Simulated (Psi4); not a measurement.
# A workflow on CH3F (fluoromethane)

We compute a structure relaxation (r2SCAN/6-31G), then vibrational wavenumbers, then a single-point energy (CCSD(T)/cc-pVTZ) of CH3F (fluoromethane). 

The calculation is run with Psi4 1.11.

**What was measured.**

NIST CCCBDB quotes, for the gas: dipole moment 1.85 D.

The results are compared with them further down.

**1. The structure to begin with**

CH3F: 5 atoms, total charge 0, spin state singlet. SMILES: `CF`. The coordinates come from a PBE0-D4/def2-TZVP relaxation. The run starts from this shape.

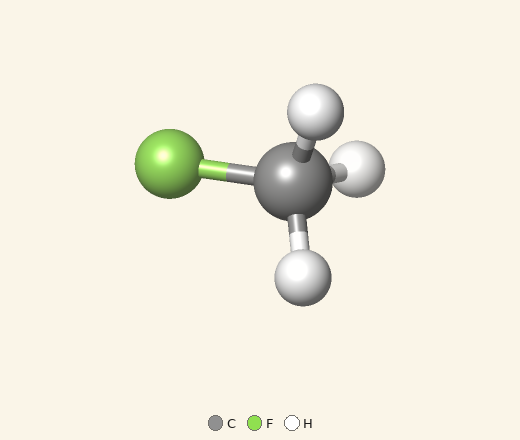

The structure, seen from a chosen angle (carbon grey, fluorine green, hydrogen white).

**2. A structure relaxation at r2SCAN/6-31G (density fitting) (run 1)**

ch3f.inp reads:

```
memory 1.6 GB

molecule geom {
  C     -0.09580911     0.06217199     0.01473986
  F      2.06754935    -1.34265041    -0.31860782
  H     -1.73609139    -1.18466931    -0.10960412
  H     -0.19804330     1.50422200    -1.45886857
  H     -0.03741658     0.96092573     1.87215167
  units au
}

set {
  basis 6-31G
  geom_maxiter 60
}

result = optimize("r2scan")
```

Launch:

```console
psi4 ch3f.inp ch3f.out -n 1
```

ch3f.out:

```text
[...]
  Running in c1 symmetry.
[...]
  Nuclear repulsion =   37.451250130287569
[...]
  Multiplicity = 1
[...]
  Nalpha       = 9
  Nbeta        = 9
[...]
    Number of basis functions: 24
[...]
   @DF-RKS iter   1:  -139.55419023288644   -2.59483e-01   1.61635e-02 ADIIS/DIIS
[...]
   @DF-RKS iter   6:  -139.63140429216043   -1.08002e-12   6.28400e-09 DIIS
[...]
    Orbital Energies [Eh]
    ---------------------
    Doubly Occupied:
       1A    -24.460643     2A    -10.112690     3A     -1.117283
       4A     -0.669559     5A     -0.433040     6A     -0.433038
       7A     -0.424798     8A     -0.289373     9A     -0.289373
[...]
  @DF-RKS Final Energy:  -139.63140429216043
   => Energetics <=
    Nuclear Repulsion Energy =             36.4152564821562734
    One-Electron Energy =                -264.6570153348025087
    Two-Electron Energy =                 105.5333138335232945
    DFT Exchange-Correlation Energy =     -16.9229592730374883
    Empirical Dispersion Energy =           0.0000000000000000
    VV10 Nonlocal Energy =                  0.0000000000000000
    Total Energy =                       -139.6314042921604255
[...]
  -Total Gradient:
     Atom            X                  Y                   Z
    ------   -----------------  -----------------  -----------------
       1        0.000107385634    -0.000068068507    -0.000013855585
       2       -0.000120885430     0.000078786101     0.000015048824
       3       -0.000049628153     0.000055267790     0.000011839916
       4       -0.000062116062     0.000026878080     0.000022984955
       5       -0.000068870385     0.000033431636    -0.000008138491
[...]
```

Standard output:

```text
Optimizer: Optimization complete!
```

Run time: 28 s. Hardware: 1 thread of Intel Xeon Platinum 8488C (Sapphire Rapids), shared host; peak memory 0.41 GiB.

Step by step:

| step | energy from the first frame kept (eV) | largest force (eV/Å) |
| --- | --- | --- |
| 0 | 0.0000 | 2.1748 |
| 1 | -0.0530 | 0.6174 |
| 2 | -0.0561 | 0.2693 |
| 3 | -0.0570 | 0.0683 |
| 4 | -0.0571 | 0.0075 |

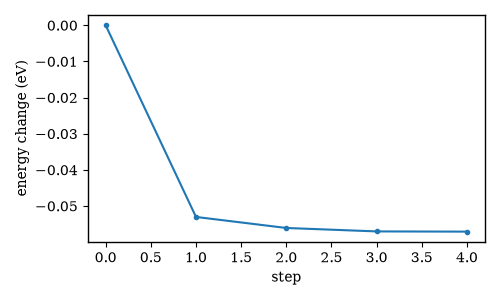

Energy along the run.

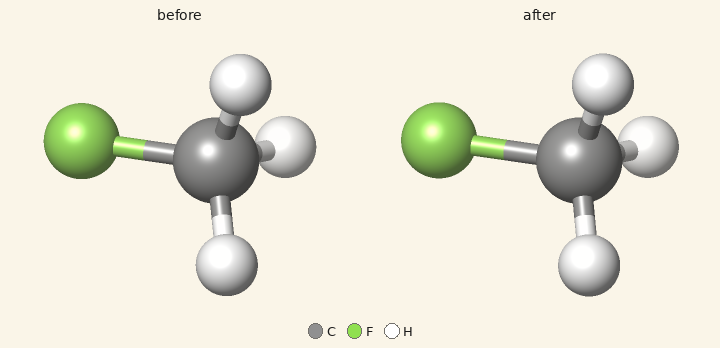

Before and after, at one scale.

After the run. Bond lengths: C1–F2 1.436 Å, C1–H3 1.094 Å, C1–H4 1.094 Å, C1–H5 1.094 Å. Angles: F2–C1–H3 108.6°, F2–C1–H4 108.6°, F2–C1–H5 108.6°, H3–C1–H4 110.3°, H3–C1–H5 110.3°, H4–C1–H5 110.3°.

**3. The harmonic vibrations at r2SCAN/6-31G (density fitting) (run 2)**

ch3f.in reads:

```
memory 1.6 GB

molecule {
  0 1
  C     -0.14914852     0.09682390     0.02298285
  F      2.10784209    -1.36880989    -0.32484014
  H     -1.78179253    -1.16401082    -0.10395950
  H     -0.23767463     1.53518516    -1.45844527
  H     -0.07654336     0.98984610     1.88539865
  units bohr
}

set {
  t 298.15
  rotational_symmetry_number 3
}

energy_value, wavefunction = freq("r2scan/6-31G", return_wfn=True)
print_variables()
```

Launch:

```console
psi4 -n 1 ch3f.in ch3f.out
```

ch3f.out:

```text
[...]
  Running in c1 symmetry.
[...]
  Nuclear repulsion =   36.415254112025572
[...]
  Multiplicity = 1
[...]
  Nalpha       = 9
  Nbeta        = 9
[...]
    Number of basis functions: 24
[...]
   @DF-RKS iter   1:  -139.55873506494700   -3.34988e-01   1.58822e-02 ADIIS/DIIS
[...]
   @DF-RKS iter   9:  -139.63140080540822   -5.40012e-13   3.75403e-09 DIIS
[...]
  @DF-RKS Final Energy:  -139.63140080540822
   => Energetics <=
    Nuclear Repulsion Energy =             36.4259572883378340
    One-Electron Energy =                -264.6773773232876010
    Two-Electron Energy =                 105.5440967474537217
    DFT Exchange-Correlation Energy =     -16.9240775179121599
    Empirical Dispersion Energy =           0.0000000000000000
    VV10 Nonlocal Energy =                  0.0000000000000000
    Total Energy =                       -139.6314008054082194
[...]
  -Total Gradient:
     Atom            X                  Y                   Z
    ------   -----------------  -----------------  -----------------
       1        0.000154710356     0.000763551722     0.000256757017
       2       -0.000132153507     0.000059933435     0.000040529363
       3       -0.000063111668     0.000033839999     0.000025632054
       4       -0.000038506700    -0.000445542843     0.000815994769
       5       -0.000115530661    -0.000285774484    -0.001104415835
[...]
  ==> Harmonic Vibrational Analysis <==
[...]
  Freq [cm^-1]                1003.2945           1163.3986           1163.6976
[...]
  IR activ [km/mol]            63.6793              0.0091              0.0093
[...]
  Freq [cm^-1]                1509.7315           1531.5471           1531.6915
[...]
  IR activ [km/mol]             1.9546              4.5941              4.5886
[...]
  Freq [cm^-1]                3044.5676           3153.4129           3153.4441
[...]
```

It took 2 min on 1 thread of Intel Xeon Platinum 8488C (Sapphire Rapids), shared host; peak memory 0.4 GiB.

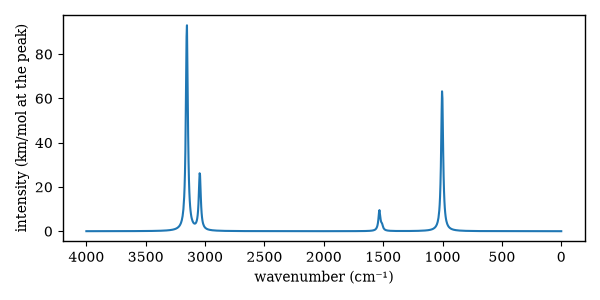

Harmonic infrared spectrum, unscaled, lines broadened by 10 cm⁻¹.

**4. The energy at CCSD(T)/cc-pVTZ (run 3)**

run.py reads:

```python
import psi4

psi4.set_memory(1600000000)
psi4.set_num_threads(1)
psi4.set_output_file('psi4.out', False)

m = psi4.geometry("""
0 1
C
F 1 1.435921
H 1 1.093663 2 108.64364
H 1 1.093663 3 110.28664 2 118.9719
H 1 1.093664 3 110.2861 4 122.05487
""")

psi4.set_options({
    'basis': 'cc-pVTZ',
    'scf_type': 'pk',
    'freeze_core': True,
})

result, w = psi4.energy("ccsd(t)", molecule=m, return_wfn=True)
print(f'ccsd(t) energy: {result:.10f} Eh')
```

Launch:

```console
python run.py
```

psi4.out:

```text
[...]
  Running in c1 symmetry.
[...]
  Nuclear repulsion =   36.415257009517489
[...]
  Multiplicity = 1
[...]
  Nalpha       = 9
  Nbeta        = 9
[...]
    Number of basis functions: 102
[...]
   @RHF iter   1:  -139.05741328978363   -6.84420e-01   2.55328e-03 ADIIS/DIIS
[...]
   @RHF iter  10:  -139.09070854423305   -6.48015e-12   3.13407e-09 DIIS
[...]
    Orbital Energies [Eh]
    ---------------------
    Doubly Occupied:
       1A    -26.265822     2A    -11.311884     3A     -1.560449
       4A     -0.953055     5A     -0.678388     6A     -0.678387
       7A     -0.653042     8A     -0.534776     9A     -0.534776
[...]
  @RHF Final Energy:  -139.09070854423305
   => Energetics <=
    Nuclear Repulsion Energy =             36.4152570095174895
    One-Electron Energy =                -264.6707707648815813
    Two-Electron Energy =                  89.1648052111310534
    Total Energy =                       -139.0907085442330526
[...]
 Multipole Moments:
 ------------------------------------------------------------------------------------
     Multipole            Electronic (a.u.)      Nuclear  (a.u.)        Total (a.u.)
 ------------------------------------------------------------------------------------
 L = 1.  Multiply by 2.5417464519 to convert [e a0] to [Debye]
 Dipole X            :          0.0000074           -0.0000067            0.0000007
 Dipole Y            :          0.0000049           -0.0000036            0.0000012
 Dipole Z            :          2.8718563           -3.7784520           -0.9065956
 Magnitude           :                                                    0.9065956
[...]
      * MP2 total energy                      = -139.526647695198108
[...]
      * CCSD total energy                     = -139.542584932959784
[...]
      * CCSD(T) total energy                  = -139.556169685700041
```

Standard output:

```text
ccsd(t) energy: -139.5561696857 Eh
```

Wall time 43 s (1 thread of Intel Xeon Platinum 8488C (Sapphire Rapids), shared host); peak memory 1.3 GiB.

**5. Results**

| quantity | value |
| --- | --- |
| run 1, r2SCAN/6-31G: total energy at the end | -139.63140 Eh |
| run 1, r2SCAN/6-31G: dipole moment | 2.24 D |
| run 1, r2SCAN/6-31G: HOMO energy | -7.87 eV |
| run 1, r2SCAN/6-31G: LUMO energy | 1.90 eV |
| run 1, r2SCAN/6-31G: HOMO–LUMO gap | 9.78 eV |
| run 2, r2SCAN/6-31G: lowest harmonic wavenumber | 1003 cm⁻¹ |
| run 2, r2SCAN/6-31G: highest harmonic wavenumber | 3153 cm⁻¹ |
| run 2, r2SCAN/6-31G: zero-point energy | 103.2 kJ/mol |
| run 2, r2SCAN/6-31G: ideal-gas entropy at 298.15 K (symmetry number 3 as used) | 53.4 cal/(mol K) |
| run 3, CCSD(T)/cc-pVTZ: total energy | -139.55617 Eh |
| run 3, CCSD(T)/cc-pVTZ: HOMO energy (Hartree–Fock orbitals) | -14.55 eV |
| run 3, CCSD(T)/cc-pVTZ: LUMO energy (Hartree–Fock orbitals) | 3.85 eV |
| run 3, CCSD(T)/cc-pVTZ: HOMO–LUMO gap (Hartree–Fock orbitals) | 18.40 eV |
| run 3, CCSD(T)/cc-pVTZ: correlation energy (2 core orbitals frozen) | -465.5 mEh |
| run 3, CCSD(T)/cc-pVTZ: (T) correction | -13.58 mEh |
| run 3, CCSD(T)/cc-pVTZ: T1 diagnostic | 0.010 |

What this shows: The optimisation (run 1, r2SCAN/6-31G) took 5 steps and changed the energy by -0.057 eV. All 9 modes (run 2, r2SCAN/6-31G) are real, so the shape is a minimum at this level. At r2SCAN/6-31G: Experiment gives 1.85 D for the dipole moment (NIST CCCBDB), so the computed value is 0.39 D (21 %) too high. The triples (run 3, CCSD(T)/cc-pVTZ) make up 2.9 % of the correlation energy.
